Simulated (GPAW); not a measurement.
# Bands by layer and vacuum level of the (001) face of hcp Mg (6-atom slab), part 3 of 3

Aim: the bands that angle-resolved photoemission would see on the (001) face of hcp Mg (6-atom slab), and the vacuum level.

From the literature, measured:
- Work function, clean Mg(0001) work function: 3.84 eV (clean Mg surface, quoted literature value; literature value quoted for comparison; surface orientation of the measured sample not stated explicitly). Quoted in “O adsorption and incipient oxidation of the Mg(0001) surface”, 2003, arxiv:cond-mat/0307038.
- Relaxation, expansion of first interlayer distance relative to bulk spacing: 1.7 % (clean Mg(0001), quoted literature value; literature value quoted for comparison; temperature not stated). Quoted in “O adsorption and incipient oxidation of the Mg(0001) surface”, 2003, arxiv:cond-mat/0307038.

GPAW 26.7.0; DFT, PBEsol, PAW datasets of GPAW, plane waves, scalar-relativistic.

So far, work function, upper face (eV): step 3 (relaxation) 3.77.

**4. Bands by layer**

This is the main run. States are solved along the surface zone's path and weighed by where they lie along the normal, since photoemission sees the top layers.

Input file run.py:

```python
import json
import numpy as np
from ase import Atoms
from ase.parallel import paropen
from gpaw import GPAW, PW, FermiDirac, Mixer, MixerDif, setup_paths

setup_paths.insert(0, '.')
atoms = Atoms(['Mg', 'Mg', 'Mg', 'Mg', 'Mg', 'Mg'],
              cell=[[3.2093, 0.0, 0.0], [-1.60465, 2.779335, 0.0], [0.0, 0.0, 29.02575]],
              scaled_positions=[[0.333335, 0.666665, 0.722397], [0.666665, 0.333335, 0.632874], [0.333333, 0.666667, 0.544877], [0.666667, 0.333333, 0.455123], [0.333335, 0.666665, 0.367126], [0.666665, 0.333335, 0.277603]],
              pbc=(True, True, True))
params = dict(mode=PW(420),
              xc='PBEsol',
              kpts={'size': (12, 12, 1), 'gamma': True},
              occupations=FermiDirac(0.05),
              nbands=-9,
              maxiter=200,
              txt='gs.txt',
              mixer=Mixer(0.05, 8, 80))
atoms.calc = calc = GPAW(**params)
atoms.get_potential_energy()
ef = calc.get_fermi_level()
nk, ns = len(calc.get_ibz_k_points()), calc.get_number_of_spins()
out = dict(free=atoms.get_potential_energy(force_consistent=True), ef=ef, nel=calc.get_number_of_electrons(), cell=atoms.cell[:], frac=atoms.get_scaled_positions(wrap=False),
           eig=[[calc.get_eigenvalues(k, s) for k in range(nk)] for s in range(ns)], forces=atoms.get_forces(apply_constraint=False))
out['v'] = calc.get_electrostatic_potential().mean(axis=(0, 1))
out['site_potential'] = calc.get_atomic_electrostatic_potentials()
dos = calc.dos(shift_fermi_level=False)
e = ef + np.arange(-30, 12, 0.05)
out['e'], out['dos'] = e - ef, dos.raw_dos(e, width=0.15)
kpts = [[0.333333, 0.333333, 0.0], [0.316667, 0.316667, 0.0], [0.3, 0.3, 0.0], [0.283333, 0.283333, 0.0], ..., [0.35, 0.3, 0.0]]  # list cut here
bands = calc.fixed_density(kpts=kpts, symmetry='off', txt='bands.txt', convergence={'bands': -2})
out['band_e'] = [[bands.get_eigenvalues(k, s) for k in range(len(kpts))] for s in range(ns)]
bands.write('bands.gpw', mode='all')
with paropen('out.json', 'w') as f:
    json.dump(out, f, default=lambda a: a.tolist())
```

Started as:

```
> gpaw-setup -f PBEsol Mg > setup.log
> OMP_NUM_THREADS=1 mpirun -n 8 gpaw python run.py > run.log
```

Numbers of over 12 decimals in the logs are rounded to 6 here.

What it wrote:

```text
__  _  _
 | _ |_)|_||  |
 |__||  | ||/\| - 26.7.0

units:  Angstrom and eV
cores:  8
OpenMP: True

Versions:

Paths:

Git-hashes:

OMP_NUM_THREADS: 1

Environment variables:
  GPAW_CPUPY:          False
  GPAW_DEBUG:          False
  GPAW_MPI_BACKEND:    cgpaw
  GPAW_MPI_OPTIONS:    None
  GPAW_NO_C_EXTENSION: False
  GPAW_NO_GPU_MPI:     False
  GPAW_TRACE:          False
  GPAW_USE_GPUS:       False

Input parameters:
  mode=PW(ecut=420.0),
  kpts=MonkhorstPack(size=(12, 12, 1), gamma=True),
  maxiter=200,
  mixer=Pulay(name='pulay', nmaxold=8, beta=0.05, weight=80, sigma=0.015, g_ss=None),
  nbands=-9,
  occupations=Occupations(name='fermi-dirac', width=0.05, fixmagmom=False),
  xc=XC(name='PBEsol')

Diagonalizing LCAO Hamiltonian
Converting LCAO to pw mode

        Mg

           Mg

        Mg

           Mg

        Mg

           Mg

Atoms  # Å, Bohr magnetons
|   | symbol |         x |        y |         z |    initial magnetic moments |
|---|--------|-----------|----------|-----------|-----------------------------|
| 0 |     Mg |  0.000008 | 1.852885 | 20.968115 | ( 0.0000,  0.0000,  0.0000) |
| 1 |     Mg |  1.604642 | 0.926450 | 18.369643 | ( 0.0000,  0.0000,  0.0000) |
| 2 |     Mg | -0.000002 | 1.852891 | 15.815464 | ( 0.0000,  0.0000,  0.0000) |
| 3 |     Mg |  1.604652 | 0.926444 | 13.210286 | ( 0.0000,  0.0000,  0.0000) |
| 4 |     Mg |  0.000008 | 1.852885 | 10.656107 | ( 0.0000,  0.0000,  0.0000) |
| 5 |     Mg |  1.604642 | 0.926450 |  8.057635 | ( 0.0000,  0.0000,  0.0000) |

Unit cell  # Å
| periodic |         x |        y |         z |   lengths |     angles |
|----------|-----------|----------|-----------|-----------|------------|
|      yes |  3.209300 | 0.000000 |  0.000000 |  3.209300 |  90.000000 |
|      yes | -1.604650 | 2.779335 |  0.000000 |  3.209300 |  90.000000 |
|      yes |  0.000000 | 0.000000 | 29.025750 | 29.025750 | 120.000003 |

Number of symmetries: 2
Symmetry operations  # r_c * U_cc + t_c -> r_c
|   | kind |            matrix            |
|---|------|------------------------------|
| 0 |  E   |  1, 0, 0,  0, 1, 0,  0, 0, 1 |
| 1 |  i   | -1, 0, 0,  0,-1, 0,  0, 0,-1 |

BZ-sampling:
  Number of BZ points: 144
  Number of IBZ points: 74

  Monkhorst-Pack size: [12, 12, 1]
  Monkhorst-Pack shift: [0.041667, 0.041667, 0.0]

K-points  # in reciprocal-cell coordinates
|     |                                coordinates |     weight |
|-----|--------------------------------------------|------------|
|   0 | ( -0.00000000,  -0.00000000,   0.00000000) | 0.00694444 |
|   1 | ( -0.00000000,   0.08333333,   0.00000000) | 0.01388889 |
|   2 | ( -0.00000000,   0.16666667,   0.00000000) | 0.01388889 |
|   3 | ( -0.00000000,   0.25000000,   0.00000000) | 0.01388889 |
|   4 | ( -0.00000000,   0.33333333,   0.00000000) | 0.01388889 |
|   5 | ( -0.00000000,   0.41666667,   0.00000000) | 0.01388889 |
|   6 | ( -0.00000000,   0.50000000,   0.00000000) | 0.00694444 |
|   7 | (  0.08333333,  -0.41666667,   0.00000000) | 0.01388889 |
|   8 | (  0.08333333,  -0.33333333,   0.00000000) | 0.01388889 |
|   9 | (  0.08333333,  -0.25000000,   0.00000000) | 0.01388889 |
| ... |                                            |            |
|  73 | (  0.50000000,   0.50000000,   0.00000000) | 0.00694444 |

Plane wave coefficients: 5125
Cutoff: 420.0 eV

Spin-components: 1 (collinear spins)
Bands:           39
Projectors:      30
Spin-degeneracy: 2
Datatype:        complex128

  Storage: CPU
  Wave functions: 236_652_000 bytes (29_581_500 per core)
  Projectors: 121_360_000 bytes (15_170_000 per core)

Parallelization:
  kpt:    8
  domain: 1
  band:   1

Density:
  Valence electrons: 60.0
  Components: 1
  Grid points: [ 16  16 140]
  Charge: 0.0  # |e|

Potential:
  Grid points: [ 16  16 140]

species:
  Mg:
    name:    Magnesium
    Z:       12.0
    valence: 10
    core:    2
    charge:  0.0  # [|e|]
    compensation charges:
      type: gauss
      rc: 0.33  # [Å]
      lmax: 2
    cutoffs:
      filter: 1.86  # [Å]
      core: 0.54  # [Å]
    projectors
    | kind |    occ | energy [eV] | rcut [Å] |
    |------|--------|-------------|----------|
    |   2s |  2.000 |     -79.588 |    1.090 |
    |   3s |  2.000 |      -4.679 |    1.090 |
    |   2p |  6.000 |     -46.550 |    1.085 |
    |   3p |  0.000 |      -1.306 |    1.085 |
    |    d |        |       0.000 |    1.037 |

    Using partial waves for Mg as LCAO basis

Reference energy: -32626.111989  # eV

eigensolver:
  PPCG
  Converge bands: occupied
  niter=2

density mixing:
  Pulay-Mixer
  Linear mixing parameters: 0.05
  Old densities: 8
  Fourier metric: weight=80, sigma=0.015

occupation numbers:
  Fermi-Dirac:
    width: 0.0500  # eV

poisson solver:
  ecut: 3360.0  # eV

xc functional:
  name: PBEsol with 2 nearest neighbor stencil

Initialization done in: 3.151 s

convergence criteria:
- Maximum [total energy] change in last 3 cyles: 0.0005 eV / valence electron
- Maximum integral of absolute [dens]ity change: 0.0001 electrons / valence electron
- Maximum integral of absolute [eigenst]ate change: 4e-08 eV^2 / valence electron
maximum number of iterations: 200

SCF iterations
|iter     |     time |      energy | eigst |  dens |
|---------|----------|-------------|-------|-------|
|iter:   1|       0s |  -10.193454 | -0.06 |       |
|iter:   2|       2s |  -10.158118 | -1.78 | -1.52 |
|iter:   3|       4s |  -10.140056 | -2.64 | -1.56 |
|iter:   4|       6s |  -10.102156 | -2.79 | -1.58 |
|iter:   5|       8s |  -10.106714 | -2.73 | -1.71 |
|iter:   6|      10s |  -10.102272c| -2.54 | -1.92 |
|iter:   7|      12s |  -10.084459c| -3.35 | -2.24 |
|iter:   8|      14s |  -10.083900c| -4.32 | -2.83 |
|iter:   9|      16s |  -10.083578c| -4.32 | -2.88 |
|iter:  10|      18s |  -10.083071c| -4.82 | -3.19 |
|iter:  11|      20s |  -10.083055c| -5.85 | -3.78 |
|iter:  12|      22s |  -10.083060c| -6.21 | -4.02c|
|iter:  13|      24s |  -10.083063c| -6.91 | -4.38c|
|iter:  14|      26s |  -10.083063c| -7.21 | -4.53c|
|iter:  15|      28s |  -10.083063c| -7.67c| -5.37c|

Converged in 15 steps
SCF loop duration: 29.406 s (1.960 s/step)
Energy contributions relative to reference atoms: (reference = -32626.111989)

Energy contributions:
  Kinetic:         -10.576195
  Coulomb:          17.126525
  Zero:             -0.237526
  External:          0.000000
  Xc:              -16.380648
  Entropy:          -0.030436
  Spinorbit:         0.000000
  ----------------------------
  Free energy:     -10.098281
  Extrapolated:    -10.083063

dipole moment: (0.000000, 0.000000, 0.000000)  # |e|*Ang

Fermi level: 0.148
Eigenvalues  # (at kpt = [-0.000, -0.000, 0.000])
| band index |      eig [eV] | occ [0-2] |
|------------|---------------|-----------|
|          0 |       -75.854 |     2.000 |
|        ... |               |           |
|         23 |       -42.542 |     2.000 |
|         24 |        -6.590 |     2.000 |
|         25 |        -6.194 |     2.000 |
|         26 |        -5.528 |     2.000 |
|         27 |        -4.666 |     2.000 |
|         28 |        -3.523 |     2.000 |
|         29 |        -2.168 |     2.000 |
|         30 |        -0.980 |     2.000 |
|         31 |         0.736 |     0.000 |
|         32 |         2.202 |     0.000 |
|         33 |         3.333 |     0.000 |
|         34 |         3.755 |     0.000 |
|         35 |         4.820 |     0.000 |
|         36 |         4.869 |     0.000 |
|         37 |         6.718 |     0.000 |
|         38 |         6.742 |     0.000 |

No gap
No difference between direct/indirect transitions

Forces  # eV/Ang
|        x |        y |        z |
|----------|----------|----------|
|  0.00000 | -0.00000 | -0.01402 |  # Mg   0
|  0.00000 | -0.00000 | -0.00704 |  # Mg   1
|  0.00000 | -0.00000 | -0.06484 |  # Mg   2
| -0.00000 |  0.00000 |  0.06484 |  # Mg   3
| -0.00000 |  0.00000 |  0.00704 |  # Mg   4
| -0.00000 |  0.00000 |  0.01402 |  # Mg   5

Force computation time: 0.247  # s
```

Elapsed: 63 s, on 8 MPI ranks of Intel Xeon at 2.60GHz (Ice Lake), shared host; 8.3 min of CPU time.

Numbers from this step:

```yaml
fermi_energy: 0.1476 eV
work_function_upper_face: 3.768 eV
work_function_lower_face: 3.768 eV
dos_at_the_fermi_level: 3.633 states/eV/cell
```

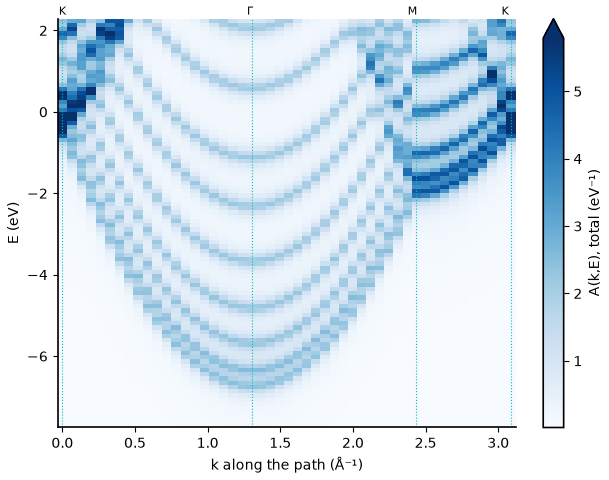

A(k,E), total over k along the path and E. Zero: Fermi level.

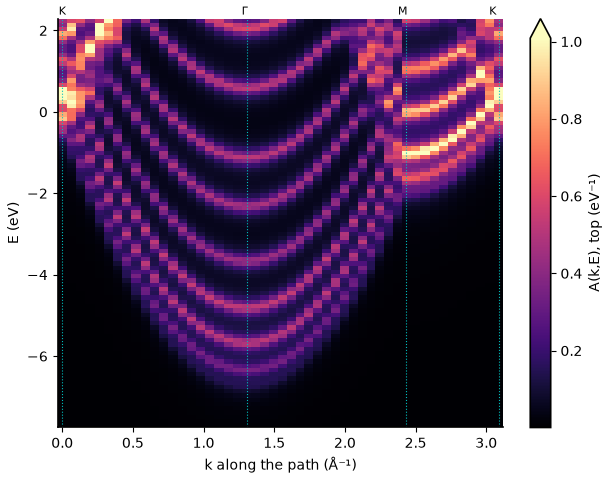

A(k,E), top over k along the path and E. Zero: Fermi level.

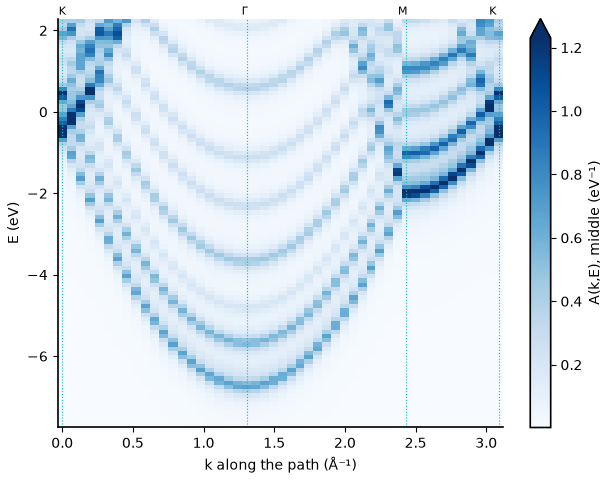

A(k,E), middle over k along the path and E. Zero: Fermi level.

Peaks of A(k,E) at the labelled points: for each region the eleven nearest the zero at most, each over 6 % of that point's highest, and the highest may be left out; weight and spread sum the levels within three half widths or 0.3 eV, so near peaks share levels. Peaks of the spectral function, the first 40 of 53 rows:

```
point  weight on  E (eV)  A (1/eV)  weight near the peak  rms spread of levels (eV)
    K      total   -0.46     7.633                     6                       0.17
    K      total   -0.14     7.888                     6                       0.17
    K      total    0.42     6.723                     3                      0.038
    K      total    1.26     2.707                     1                          0
    K      total     1.9     4.699                     3                      0.207
    K        top   -0.14     0.935                 0.485                       0.15
    K        top    0.42     1.793                 0.848                      0.036
    K        top    1.26     0.644                 0.249                          0
    K        top     1.9     0.852                  0.56                      0.211
    K     middle   -0.48     2.089                 1.133                      0.127
    K     middle    0.44     1.231                 0.574                       0.04
    K     middle    1.26     0.297                 0.093                          0
    K     middle     1.9     0.696                 0.482                      0.214
    Γ      total   -6.72     2.451                     2                      0.198
    Γ      total   -6.34     2.524                     2                      0.198
    Γ      total   -5.68     2.349                     1                          0
    Γ      total   -4.82     2.266                     1                          0
    Γ      total   -3.68     2.213                     1                          0
    Γ      total   -2.32     2.207                     1                          0
    Γ      total   -1.12     2.192                     1                          0
    Γ      total    0.58     2.179                     1                          0
    Γ      total    2.06     2.209                     1                          0
    Γ        top    -6.7     0.154                 0.191                      0.169
    Γ        top   -6.34     0.352                 0.191                      0.169
    Γ        top   -5.68     0.524                  0.23                          0
    Γ        top   -4.82     0.538                  0.24                          0
    Γ        top   -3.68     0.449                 0.202                          0
    Γ        top   -2.32     0.478                 0.217                          0
    Γ        top   -1.12     0.511                 0.234                          0
    Γ        top    0.58     0.532                 0.245                          0
    Γ        top    2.06     0.616                 0.282                          0
    Γ     middle   -6.74     0.688                 0.341                      0.106
    Γ     middle   -5.68     0.587                 0.265                          0
    Γ     middle   -4.82     0.206                 0.083                          0
    Γ     middle   -3.68      0.46                 0.212                          0
    Γ     middle   -2.32     0.276                 0.124                          0
    Γ     middle   -1.12      0.27                 0.122                          0
    Γ     middle    0.58     0.388                  0.18                          0
    Γ     middle    2.06     0.172                 0.077                          0
    M      total   -1.98     5.008                     4                      0.183
```

The planar mean, electrostatic potential oscillates, so the rows of the table below give means over windows of 2.59 Å about each position, cut where the curve ends. Its maxima inside the range that stand out by 2 % of the span (Å: eV): 9.3: 1.01, 11.9: 0.923, 14.5: 1.07, 17.1: 0.923, 19.7: 1.01. Its minima: 8.1: -9.89, 10.7: -9.85, 13.2: -9.84, 15.9: -9.84, 18.3: -9.85, 20.9: -9.89.

From the Fermi level. Planar mean, electrostatic potential against z; means over each step:

```
z (Å)  planar mean, electrostatic potential (eV)
 1.29                                       3.77
 3.88                                       3.76
 6.47                                       1.24
 9.06                                      -3.41
11.65                                      -3.55
14.24                                      -3.38
16.84                                      -3.57
19.42                                      -3.40
22.02                                      -1.39
24.60                                       3.73
27.20                                       3.77
```

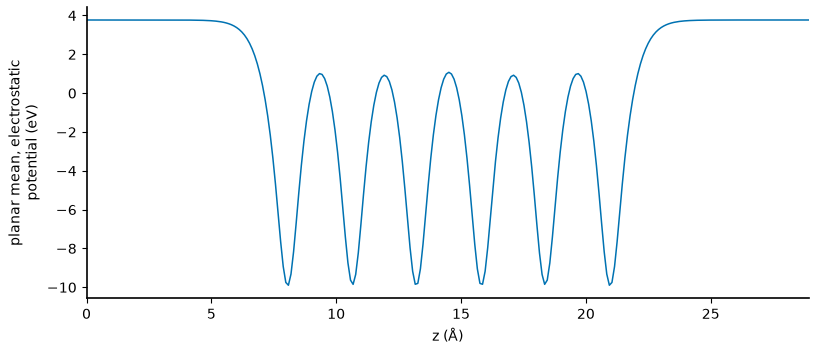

Planar mean, electrostatic potential, plotted against z.

The DOS has structure finer than the step of the table below, so its rows give means over 0.5 eV, whole bins alone (the curve runs from -8 to 2.5 eV). Peaks (eV: height): -3.10: 2.80, -2.00: 3.08, -1.20: 3.11, 0.00: 3.63, 1.10: 3.99, 1.50: 3.48, 1.90: 4.28.

The DOS by E, zero at the Fermi level; means over each step:

```
E (eV)  DOS (states/eV/cell)
  -7.5                     0
  -7.0                0.0324
  -6.5                 0.424
  -6.0                 0.765
  -5.5                  1.01
  -5.0                  1.20
  -4.5                  1.45
  -4.0                  1.77
  -3.5                  1.50
  -3.0                  2.22
  -2.5                  1.80
  -2.0                  2.49
  -1.5                  2.38
  -1.0                  2.87
  -0.5                  2.42
   0.0                  3.07
   0.5                  2.26
   1.0                  3.36
   1.5                  3.21
   2.0                  3.26
```

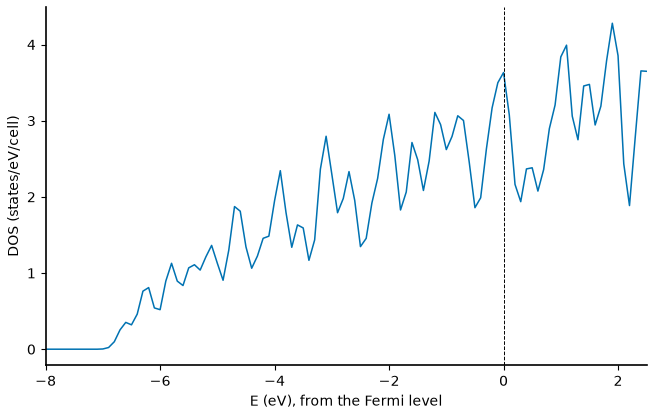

DOS, plotted against E.

Electrostatic potential energy averaged over the atom's compensation charge by atom:

```
atom  electrostatic potential energy averaged over the atom's compensation charge (eV)
 Mg1                                                                             -56.3
 Mg2                                                                             -56.0
 Mg3                                                                             -56.0
 Mg4                                                                             -56.0
 Mg5                                                                             -56.0
 Mg6                                                                             -56.3
```

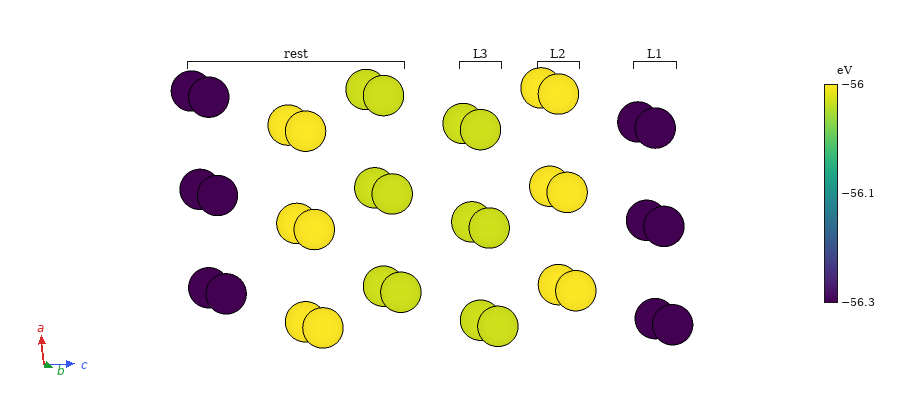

Atoms coloured by electrostatic potential energy averaged over the atom's compensation charge. 3×2×1 cells are drawn.

States with weight above 0.08 nearest the zero at K of the zone, within the window kept, -6.7 to 2.3 eV (levels that the program groups as degenerate share a row):

```
E (eV)  weight, total  weight, top  weight, middle
 -0.48           1.00         0.05            0.31
 -0.47           2.00         0.08            0.63
 -0.14           2.00         0.21            0.16
 -0.12           1.00         0.15            0.03
  0.40           2.00         0.61            0.32
  0.48           1.00         0.24            0.26
  1.27           1.00         0.25            0.09
  1.89           2.00         0.36            0.29
```

States with weight above 0.08 nearest the zero at Γ of the zone, within the window kept, -6.7 to 2.3 eV (levels that the program groups as degenerate share a row):

```
E (eV)  weight, total  weight, top  weight, middle
 -6.74           1.00         0.05            0.32
 -6.34           1.00         0.14            0.03
 -5.67           1.00         0.23            0.27
 -4.81           1.00         0.24            0.08
 -3.67           1.00         0.20            0.21
 -2.32           1.00         0.22            0.12
 -1.13           1.00         0.23            0.12
  0.59           1.00         0.24            0.18
  2.05           1.00         0.28            0.08
```

States with weight above 0.08 nearest the zero at M of the zone, within the window kept, -6.7 to 2.3 eV (levels that the program groups as degenerate share a row):

```
E (eV)  weight, total  weight, top  weight, middle
 -1.99           1.00         0.04            0.31
 -1.99           1.00         0.04            0.32
 -1.64           1.00         0.14            0.04
 -1.61           1.00         0.13            0.04
 -1.05           1.00         0.26            0.23
 -1.00           1.00         0.25            0.23
 -0.04           1.00         0.22            0.12
  0.04           1.00         0.21            0.10
  0.99           1.00         0.20            0.21
  1.11           1.00         0.19            0.23
```

The largest force component on a free atom is 0.014 eV/Å, so the atoms are at rest for these settings too.

**5. Results**

```json
{
  "work function": "3.77 eV"
}
```

What this shows: The Fermi level of the (001) face of hcp Mg (6-atom slab) lies 3.77 eV below the vacuum. No level with weight over 0.3 between −3.0 and 2.3 eV at the labelled points has over 36 % of its weight in the top region and under 6 % in the middle, the test used here for a surface state; levels near these limits can still be surface states of a thicker slab. Against experiment, the work function is 3.77 eV here and 3.84 eV measured (quoted in “O adsorption and incipient oxidation of the Mg(0001) surface”, 2003, arxiv:cond-mat/0307038), 0.07 eV lower in the calculation. Small or evenly spaced maxima in the DOS and spectra can be ripples of the k-mesh or the slab's few quantum-well levels. The slab's own atoms span 12.9 Å, so bulk bands appear as a few quantum-well levels, and states of the two faces can mix.

[Logs are printed without paths, hosts, clocks, repeated set-up lines and the standing remarks that a program may print on its own settings, such as how far it seeks lower states.]

[Hosts, paths, dates, database ids (printed as entryN), source tags and the programs' standing remarks are cut or masked in the printed files.]

[Maps of the electrostatic potential energy from the unnamed code leave out the sawtooth potential of an applied field or a dipole correction, so their vacuum need not be flat; work functions include it.]
